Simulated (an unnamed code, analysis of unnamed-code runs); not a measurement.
**Li5SbO5 (C2/m), nudged elastic band: V_O hop (2.8 Å) (q = +2)**

Wanted: path and barrier of a jump of O in Li5SbO5 (C2/m) at charge +2. The case: V_O hop (2.8 Å), in a cell of 44 host atoms with 1 O taken out.

Program: the unnamed code. Level of theory: plane-wave PAW DFT, PBEsol; nudged elastic band between two relaxed defect structures at fixed charge in a uniform background. Results are calculated unless marked as measured.

### Step 1. The starting structure

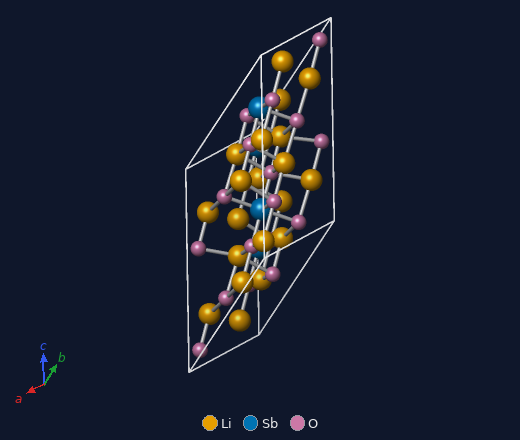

Start, viewed slightly off an axis; lithium orange, antimony blue, oxygen pink.

The cell holds 43 atoms: 20 Li, 4 Sb and 19 O. Cell: a = 7.062 Å, b = 9.527 Å, c = 10.478 Å, α = 41.0°, β = 91.5°, γ = 76.7°. It derives from Li5SbO5 (space group C2/m). Nearest the centre at fractional (0.380, 0.374, 0.620): O26 at 1.39 Å, Sb24 at 1.41 Å, Li6 at 1.49 Å, O29 at 2.46 Å, O32 at 2.46 Å, Li9 at 2.69 Å, Li12 at 2.69 Å, Li1 at 2.76 Å. The cell carries charge +2.

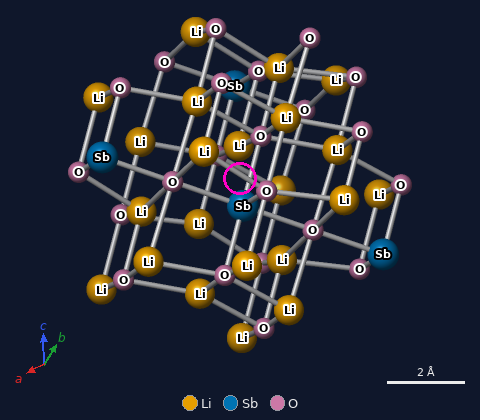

The atoms within 5 Å of the centre. A ring marks the middle of the ideal hop wherever no atom is near it.

The cell's shortest repeat is 7.1 Å.

### Step 2. Relaxation of the start point, charge +2

The ends come first: from an unrelaxed start the top is counted from too high an energy, and the barrier comes out too low. Small random displacements break the symmetry of the ideal sites, so that the defect can distort if it gains by it. The charge of +2 is set by the electron count, and a uniform background keeps the cell neutral.

File qp2.start/input.yaml:

```yaml
crystal:
  lattice:
    - [-1.88092547, 4.02857628, 5.48682517]
    - [7.79159556, 0.0, 5.48255518]
    - [9.67252104, 4.02857628, -0.00426998]
  atoms:
    - { symbol: Li, position: [0.18438463, 0.47270795, 0.31561537] }
    - { symbol: Li, position: [0.18438463, 0.47270795, 0.81561537] }
    - { symbol: Li, position: [0.68438463, 0.97270795, 0.31561537] }
    - { symbol: Li, position: [0.68438463, 0.97270795, 0.81561537] }
    - { symbol: Li, position: [0.25, 0.25, 0.25] }
    - { symbol: Li, position: [0.25, 0.25, 0.75] }
    - { symbol: Li, position: [0.75, 0.75, 0.25] }
    - { symbol: Li, position: [0.75, 0.75, 0.75] }
    - { symbol: Li, position: [0.08574006, 0.77428776, 0.41425994] }
    - { symbol: Li, position: [0.08574006, 0.77428776, 0.91425994] }
    - { symbol: Li, position: [0.58574006, 0.27428776, 0.41425994] }
    - { symbol: Li, position: [0.58574006, 0.27428776, 0.91425994] }
    - { symbol: Li, position: [0.41425994, 0.72571224, 0.08574006] }
    - { symbol: Li, position: [0.41425994, 0.72571224, 0.58574006] }
    - { symbol: Li, position: [0.91425994, 0.22571224, 0.08574006] }
    - { symbol: Li, position: [0.91425994, 0.22571224, 0.58574006] }
    - { symbol: Li, position: [0.31561537, 0.02729205, 0.18438463] }
    - { symbol: Li, position: [0.31561537, 0.02729205, 0.68438463] }
    - { symbol: Li, position: [0.81561537, 0.52729205, 0.18438463] }
    - { symbol: Li, position: [0.81561537, 0.52729205, 0.68438463] }
    - { symbol: Sb, position: [0.0, 0.0, 0.0] }
    - { symbol: Sb, position: [0.0, 0.0, 0.5] }
    - { symbol: Sb, position: [0.5, 0.5, 0.0] }
    - { symbol: Sb, position: [0.5, 0.5, 0.5] }
    - { symbol: O, position: [0.34036769, 0.48539448, 0.15963231] }
    - { symbol: O, position: [0.34036769, 0.48539448, 0.65963231] }
    - { symbol: O, position: [0.84036769, 0.98539448, 0.15963231] }
    - { symbol: O, position: [0.84036769, 0.98539448, 0.65963231] }
    - { symbol: O, position: [0.25, 0.75, 0.25] }
    - { symbol: O, position: [0.25, 0.75, 0.75] }
    - { symbol: O, position: [0.75, 0.25, 0.25] }
    - { symbol: O, position: [0.75, 0.25, 0.75] }
    - { symbol: O, position: [0.41968604, 0.26177547, 0.08031396] }
    - { symbol: O, position: [0.91968604, 0.76177547, 0.08031396] }
    - { symbol: O, position: [0.91968604, 0.76177547, 0.58031396] }
    - { symbol: O, position: [0.08031396, 0.23822453, 0.41968604] }
    - { symbol: O, position: [0.08031396, 0.23822453, 0.91968604] }
    - { symbol: O, position: [0.58031396, 0.73822453, 0.41968604] }
    - { symbol: O, position: [0.58031396, 0.73822453, 0.91968604] }
    - { symbol: O, position: [0.15963231, 0.01460552, 0.34036769] }
    - { symbol: O, position: [0.15963231, 0.01460552, 0.84036769] }
    - { symbol: O, position: [0.65963231, 0.51460552, 0.34036769] }
    - { symbol: O, position: [0.65963231, 0.51460552, 0.84036769] }
total_charge: 2
basis:
  ecutwfc: 420
  xc_grid: 2
hamiltonian:
  xc: pbesol
kpoints:
  mp_grid: { grid: [1, 1, 1] }
scf:
  occupations: { method: fixed }
  max_iter: 60
output:
  forces: true
relax:
  f_tol: 0.02
  max_steps: 70
  random_displacement: { amplitude: 0.03, seed: 8089 }
```

On the command line:

```
dft run input.yaml --threads 4 --pin off --max-ram 7536MiB --backend cpu --events-out ev --progress --plain --runs-dir out
```

Numbers of over 12 decimals in the logs are rounded to 6 here.

Log:

```text
[... repeated set-up lines and file paths are left out, and long positions are rounded to six places ...]
The last accepted step is kept in <dir> (removed where the run ends without a failure and the disk answers)
Engine: dft, x86_64-unknown-linux-gnu
Pseudopotentials: kind: paw
Pseudopotential: Li, paw, valence charge 3, recommended cutoff 420 eV (normal), Li.paw
Pseudopotential: Sb, paw, valence charge 15, recommended cutoff 420 eV (normal), Sb.paw
Pseudopotential: O, paw, valence charge 6, recommended cutoff 420 eV (normal), O.paw
Functional definition: PBEsol
  exchange = pbesol_x
  correlation = pbesol_c
Crystal: 43 atoms, lattice volume = 427.540 Å³
Basis set: ecut = 420 eV, 8367 PW (Γ), exchange–correlation on 96×128×144 points (8 copies of the dense FFT grid, shifted against one another)
Bands: 159, of which v1, the nominal top of the filled ones, is band 116 counted from 1 (115 counted from 0)
Symmetry: 1 space group operations
k-points: 1
Non-local potential: Li, projectors of the file, l = 0: 3, l = 1: 2, l = 2: 1
Non-local potential: Sb, projectors of the file, l = 0: 2, l = 1: 2, l = 2: 2, l = 3: 2
Non-local potential: O, projectors of the file, l = 0: 2, l = 1: 2, l = 2: 1
PAW form: soft (Blöchl's): semilocal exchange-correlation on the pseudo side does not see the compensation charge
PAW frozen core: Sb, regenerated for the run's functional, and the local potential with it (the file was generated under x = pbe(κ = 0.804, μ = 0.219515), c = pbe(β = 0.066725))
PAW frozen core: O, regenerated for the run's functional, and the local potential with it (the file was generated under x = pbe(κ = 0.804, μ = 0.219515), c = pbe(β = 0.066725))
PAW one-centre angular grid: Li, 110 points (default); XC on 64 Gauss nodes
PAW one-centre angular grid: Sb, 590 points (default); XC on 64 Gauss nodes
PAW one-centre angular grid: O, 110 points (default); XC on 64 Gauss nodes
Initial density: superposition of atomic densities (neutral atoms scaled as one to the charged cell's electrons: chi_scale 0, normalization atom), corrected by the library's trained network
Initial wavefunctions: pseudopotential atomic-orbital guess
Functional: x = pbesol(κ = 0.804, μ = 0.123457), c = pbesol(β = 0.046)
SCF iter   1: F=—  HF=-40392.410322 eV  |F-HF|=—  |Δ(HF+E_count)|=         —  Δρ=2.10e-2  dr2=5.32e0  ethr=1.77e-3  ⟨swp⟩=4.0  Hψ=519  notcnv=0  defer=41
preconditioner: auto → Resta (q_TF=auto, 2.464 Å⁻¹)  ε∞=3.2  [insulator: Δε(μ)=1.526 eV  Ē_g=14.894 eV  n_scr=106 (ndim 8)  ℏωp=22.1 eV  f_vac=0.081  ε∞_Penn≈3.2]
SCF iter   2: F=—  HF=-40390.975637 eV  |F-HF|=—  |Δ(HF+E_count)|=    1.43e0  Δρ=1.11e-2  dr2=1.14e0  ethr=1.77e-3  ⟨swp⟩=2.0  Hψ=265  notcnv=0  defer=41
SCF iter   3: F=—  HF=-40390.736775 eV  |F-HF|=—  |Δ(HF+E_count)|=   2.39e-1  Δρ=1.07e-2  dr2=5.44e-1  ethr=4.92e-4  ⟨swp⟩=3.0  Hψ=221  notcnv=0  defer=29
automatic band count: iteration 3 solves 147 bands in place of 159: the levels show a gap, and the empty bands left out lie too high to hold charge; the band table lists the bands solved (type scf.n_extra_bands for more)
SCF iter   4: F=—  HF=-40390.659316 eV  |F-HF|=—  |Δ(HF+E_count)|=   7.75e-2  Δρ=4.58e-3  dr2=1.10e-1  ethr=2.34e-4  ⟨swp⟩=5.0  Hψ=292  notcnv=0  defer=41
automatic band count: iteration 4 solves 159 bands in place of 147: the levels no longer show a gap clear of their residuals, so the SCF keeps every band
SCF iter   5: F=—  HF=-40390.647344 eV  |F-HF|=—  |Δ(HF+E_count)|=   1.20e-2  Δρ=2.92e-3  dr2=5.27e-2  ethr=4.73e-5  ⟨swp⟩=2.0  Hψ=183  notcnv=0  defer=41
SCF iter   6: F=—  HF=-40390.646703 eV  |F-HF|=—  |Δ(HF+E_count)|=   6.41e-4  Δρ=1.77e-3  dr2=2.85e-2  ethr=2.27e-5  ⟨swp⟩=2.0  Hψ=158  notcnv=0  defer=41
SCF iter   7: F=—  HF=-40390.645328 eV  |F-HF|=—  |Δ(HF+E_count)|=   1.37e-3  Δρ=1.12e-3  dr2=1.23e-2  ethr=1.23e-5  ⟨swp⟩=2.0  Hψ=123  notcnv=0  defer=41
SCF iter   8: F=—  HF=-40390.644725 eV  |F-HF|=—  |Δ(HF+E_count)|=   6.03e-4  Δρ=5.21e-4  dr2=2.38e-3  ethr=5.30e-6  ⟨swp⟩=2.0  Hψ=123  notcnv=0  defer=41
SCF iter   9: F=—  HF=-40390.644968 eV  |F-HF|=—  |Δ(HF+E_count)|=   2.43e-4  Δρ=1.00e-4  dr2=5.88e-5  ethr=1.02e-6  ⟨swp⟩=2.0  Hψ=123  notcnv=0  defer=40
SCF iter  10: F=—  HF=-40390.644999 eV  |F-HF|=—  |Δ(HF+E_count)|=   3.11e-5  Δρ=6.72e-5  dr2=2.07e-5  ethr=2.53e-8  ⟨swp⟩=2.0  Hψ=195  notcnv=0  defer=41
SCF iter  11: F=-40390.645006 eV  HF=-40390.645006 eV  |F-HF|=6.26e-7  |Δ(HF+E_count)|=   6.36e-6  Δρ=2.54e-5  dr2=3.10e-6  ethr=4.31e-9  ⟨swp⟩=4.0  Hψ=431  notcnv=0
SCF 1 converged in 11 iterations: F = -40390.645006 eV  dr2 = 3.10e-6
  greatest PAW one-centre occupation: 1.000 electrons in one spin orbital (limit 2), on the Li atom at site 15 (counted from 0), in its partial waves of l = 0
relax step   1: F+E_penalty+E_count = -40390.64500624 eV  Δ(F+E_penalty+E_count) = +0.000e0 eV  max|allowed force component| = 4.821e0 eV/Å  Δτ_max = 0.0000 Å  (11 SCF iters, dr2 threshold 1.00e-5 eV, accepted)
[... the SCF cycles and remarks between the steps are left out from here to the last step ...]
relax step   2: F+E_penalty+E_count = -40392.57563436 eV  Δ(F+E_penalty+E_count) = -1.931e0 eV  max|allowed force component| = 1.259e0 eV/Å  Δτ_max = 0.1995 Å  (8 SCF iters, dr2 threshold 1.00e-4 eV, accepted)
relax step   3: F+E_penalty+E_count = -40393.19035436 eV  Δ(F+E_penalty+E_count) = -6.147e-1 eV  max|allowed force component| = 1.735e0 eV/Å  Δτ_max = 0.1950 Å  (7 SCF iters, dr2 threshold 9.90e-5 eV, accepted)
relax step   4: F+E_penalty+E_count = -40393.30860312 eV  Δ(F+E_penalty+E_count) = -1.182e-1 eV  max|allowed force component| = 1.468e-1 eV/Å  Δτ_max = 0.0576 Å  (6 SCF iters, dr2 threshold 1.00e-4 eV, accepted)
relax step   5: F+E_penalty+E_count = -40393.31447274 eV  Δ(F+E_penalty+E_count) = -5.870e-3 eV  max|allowed force component| = 3.440e-1 eV/Å  Δτ_max = 0.1569 Å  (8 SCF iters, dr2 threshold 1.35e-6 eV, accepted)
relax step   6: F+E_penalty+E_count = -40393.34957657 eV  Δ(F+E_penalty+E_count) = -3.510e-2 eV  max|allowed force component| = 1.149e-1 eV/Å  Δτ_max = 0.0855 Å  (7 SCF iters, dr2 threshold 7.39e-6 eV, accepted)
relax step   7: F+E_penalty+E_count = -40393.35301925 eV  Δ(F+E_penalty+E_count) = -3.443e-3 eV  max|allowed force component| = 2.797e-2 eV/Å  Δτ_max = 0.0264 Å  (7 SCF iters, dr2 threshold 1.47e-6 eV, accepted)
SCF iter   1: F=—  HF=-40393.353942 eV  |F-HF|=—  |Δ(HF+E_count)|=         —  Δρ=8.51e-4  dr2=1.80e-3  ethr=9.16e-6  ⟨swp⟩=3.0  Hψ=240  notcnv=0  defer=29
automatic band count: iteration 1 solves 147 bands in place of 159: the levels show a gap, and the empty bands left out lie too high to hold charge; the band table lists the bands solved (type scf.n_extra_bands for more)
SCF iter   2: F=—  HF=-40393.353683 eV  |F-HF|=—  |Δ(HF+E_count)|=   2.59e-4  Δρ=4.33e-4  dr2=4.73e-4  ethr=7.78e-7  ⟨swp⟩=2.0  Hψ=224  notcnv=0  defer=29
SCF iter   3: F=—  HF=-40393.353663 eV  |F-HF|=—  |Δ(HF+E_count)|=   2.04e-5  Δρ=2.13e-4  dr2=1.78e-4  ethr=2.04e-7  ⟨swp⟩=2.0  Hψ=219  notcnv=0  defer=23
SCF iter   4: F=—  HF=-40393.353626 eV  |F-HF|=—  |Δ(HF+E_count)|=   3.64e-5  Δρ=4.40e-5  dr2=7.58e-6  ethr=7.66e-8  ⟨swp⟩=2.0  Hψ=200  notcnv=0  defer=23
SCF iter   5: F=—  HF=-40393.353901 eV  |F-HF|=—  |Δ(HF+E_count)|=   2.75e-4  Δρ=2.86e-5  dr2=2.89e-6  ethr=3.27e-9  ⟨swp⟩=2.0  Hψ=220  notcnv=0  defer=23
SCF iter   6: F=—  HF=-40393.353901 eV  |F-HF|=—  |Δ(HF+E_count)|=   2.24e-7  Δρ=9.09e-6  dr2=2.48e-7  ethr=1.25e-9  ⟨swp⟩=2.0  Hψ=200  notcnv=0  defer=23
SCF iter   7: F=-40393.353901 eV  HF=-40393.353901 eV  |F-HF|=4.95e-10  |Δ(HF+E_count)|=   1.89e-7  Δρ=3.45e-6  dr2=4.30e-8  ethr=4.31e-11  ⟨swp⟩=4.0  Hψ=435  notcnv=0
SCF 8 converged in 7 iterations: F = -40393.353901 eV  dr2 = 4.30e-8
relax step   8: F+E_penalty+E_count = -40393.35390126 eV  Δ(F+E_penalty+E_count) = -8.820e-4 eV  max|allowed force component| = 1.178e-2 eV/Å  Δτ_max = 0.0129 Å  (7 SCF iters, accepted)
SCF converged after 7 iterations
Free energy (F): -40393.353901 eV
Harris-Foulkes:  -40393.353901 eV  (|F-HF|=4.95e-10)
Internal energy: -40393.353901 eV  (E = F + TS)
E sigma→0 (E₀):  -40393.353901 eV
Fermi energy:    4.861541 eV
--- Per-component energies (eV) ---
  E_band       = -2575.585775
  E_kinetic    = 4617.257998
  E_local      = -18271.874225  (includes V_loc(G=0)·N_el)
  E_nonlocal   = 1748.211898
  E_hartree    = 7363.790589
  E_xc         = -2150.157492
  E_vxc        = -2445.014895  (∫ρ·V_xc dr)
  E_paw        = -21323.159566  (= ΣΔE_a)
  E_vpaw       = -2951.795810  (= ΣTr[D̂ρ^β])
  E_aug_tail   = 0.046460  (compensation charges beyond the density's cutoff)
  E_ewald      = -12379.467463
  E_core_change = 1.997898  (= ΣΔE_core)
  E_smearing   = -0.000000  (= −TS)
  E_closure    = -0.000000  (closes the sum)
  E_deformation_potential = 32.498503  (in the stress; not in F)
  Σ components = -40393.353901   (vs F -40393.353901, Δ=0.00e0)
--- Forces (eV/Å), atoms counted from 1 ---
  atom   1  Li    -0.00173847     0.00012310    -0.00163994
  atom   2  Li    -0.00089845     0.00020047     0.00386772
  [... 1 atom left out ...]
  atom   4  Li    -0.00036006    -0.00087854    -0.00036055
  [... 1 atom left out ...]
  atom   6  Li     0.00432216    -0.00090397     0.00024254
  [... 2 atoms left out ...]
  atom   9  Li     0.00149817     0.00524642    -0.00035707
  [... 2 atoms left out ...]
  atom  12  Li     0.00076409    -0.00512900     0.00043424
  [... 5 atoms left out ...]
  atom  18  Li     0.00443321     0.00004532    -0.00414203
  [... 5 atoms left out ...]
  atom  24  Sb    -0.00037343     0.00204270    -0.00666753
  [... 1 atom left out ...]
  atom  26  O     -0.00646951    -0.00044243     0.00279090
  [... 2 atoms left out ...]
  atom  29  O      0.00033573     0.01177870    -0.00075833
  [... 2 atoms left out ...]
  atom  32  O      0.00034664    -0.01031961     0.00021570
  [... 11 atoms left out ...]
  max |Σ_I F_I| component: 6.79e-5 eV/Å
--- Relaxed structure (8 steps of the walk, 8 accepted, 0 SCFs on fresh bases) ---
  F+E_penalty+E_count = -40393.35390126 eV   max|allowed force component| = 1.178e-2 eV/Å
  atoms:
    - { symbol: Li, position: [0.165886, 0.491405, 0.287765] }
    - { symbol: Li, position: [0.183282, 0.482271, 0.816071] }
    [... 1 atom left out ...]
    - { symbol: Li, position: [0.711634, 0.945607, 0.833514] }
    [... 1 atom left out ...]
    - { symbol: Li, position: [0.227699, 0.251603, 0.771857] }
    [... 2 atoms left out ...]
    - { symbol: Li, position: [0.081196, 0.772822, 0.414754] }
    [... 2 atoms left out ...]
    - { symbol: Li, position: [0.584601, 0.269381, 0.918200] }
    [... 5 atoms left out ...]
    - { symbol: Li, position: [0.299272, -0.008854, 0.700110] }
    [... 5 atoms left out ...]
    - { symbol: Sb, position: [0.507990, 0.525781, 0.491366] }
    [... 1 atom left out ...]
    - { symbol: O, position: [0.340341, 0.472631, 0.659036] }
    [... 2 atoms left out ...]
    - { symbol: O, position: [0.248173, 0.705537, 0.271354] }
    [... 2 atoms left out ...]
    - { symbol: O, position: [0.727980, 0.225677, 0.751204] }
    [... 11 atoms left out ...]
```

Run time: 17 s. Hardware: 4 threads of Intel Xeon Platinum 8488C (Sapphire Rapids), shared host; peak memory 0.65 GiB.

Relaxation path:

```tsv
step	energy less that of the first step (eV)	largest force component (eV/Å)
1	0.0000	4.8210
2	-1.9306	1.2585
3	-2.5453	1.7346
4	-2.6636	0.1468
5	-2.6695	0.3440
6	-2.7046	0.1149
7	-2.7080	0.0280
8	-2.7089	0.0118
```

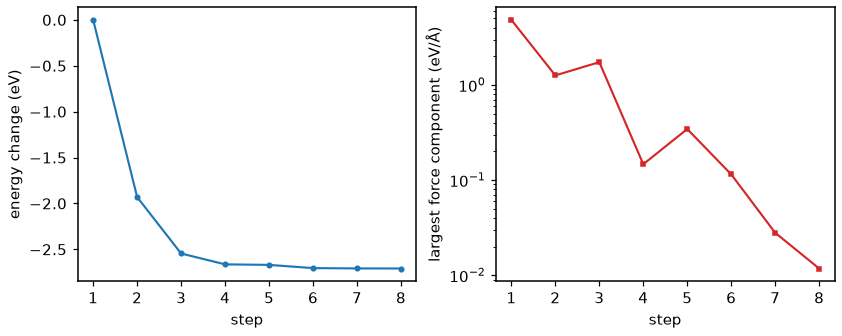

Energy and largest force along the relaxation.

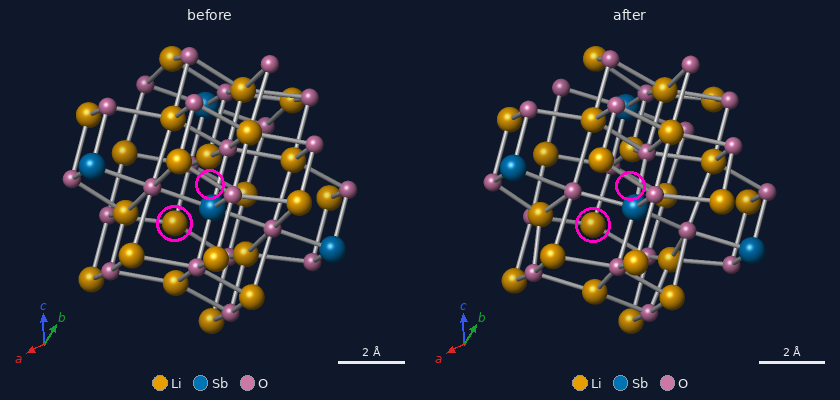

Before and after: the atoms that start within 5 Å of the centre. Li18, which moves most, is ringed if it is among them. A ring with no atom in it marks the middle of the ideal hop.

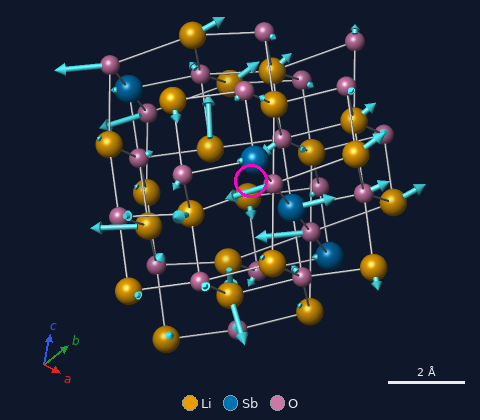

Displacements in the relaxation from the typed sites near the centre, exaggerated, the mean shift taken out; the longest in the cell stands for 0.30 Å. A ring marks the middle of the ideal hop wherever no atom is near it.

The atoms that moved most (Å, from the sites as typed, ahead of the random displacement, the mean shift of all atoms taken out):

```tsv
atom	dx	dy	dz	length
Li18	-0.095	0.000	-0.290	0.305
O32	-0.133	-0.081	-0.256	0.300
O29	-0.133	0.081	-0.256	0.299
Li6	0.270	0.001	-0.115	0.293
Li11	-0.225	0.000	0.167	0.280
Sb24	0.106	0.000	0.183	0.212
Li4	-0.086	0.184	-0.001	0.203
Li1	-0.085	-0.184	-0.001	0.203
```

Neighbours of O26 at the end:

```tsv
atom	distance (Å)
Li6	1.878
Sb24	1.946
Li2	2.056
Li12	2.093
Li9	2.093
Li14	2.214
O32	2.727
O29	2.727
```

Numbers from this step:

* free energy: -40393.3539 eV
* largest move from the ideal geometry of this structure, a common shift of the far atoms taken out: 0.3139 Å

The relaxation gained 2.709 eV and ended with a largest force component of 0.012 eV/Å.

(Continued in part 2 of 4.)

[Logs are printed without paths, hosts, clocks, repeated set-up lines and the standing remarks that a program may print on its own settings, such as how far it seeks lower states.]

[Hosts, paths, dates, database ids (printed as entryN), source tags and the programs' standing remarks are cut or masked in the printed files.]
